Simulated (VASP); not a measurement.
# Electronic density of states of SnS

SnS (space group Pnma, No. 62), a = 11.377 Å, b = 3.966 Å and c = 4.525 Å. An r²SCAN calculation by VASP (3 × 8 × 7 k-points). The cell was relaxed with r²SCAN. Zero is the top of the valence band.

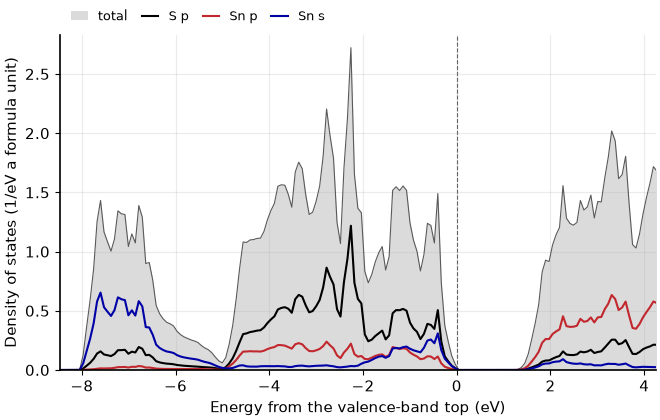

Between 0 and 1.25 eV the mesh has no states: that is the gap. A run along a band path gives 1.16 eV. From about −8.0 eV up to zero the filled states follow one another without a break and hold 8 electrons a formula unit. The run's other 12 electrons a formula unit lie deeper. Gaps from r²SCAN tend to be too small. The curves by orbital count only what lies inside spheres round the atoms. Spin–orbit coupling is left out. SnS is reported in other crystal structures too.

The run (VASP, SCF and DOS, r2SCAN, SnS, 8 atoms, k-mesh 3×8×7, cutoff 400 eV) took 6.3 min on 4 MPI ranks of AMD EPYC 7R43 (Zen 3), shared host.
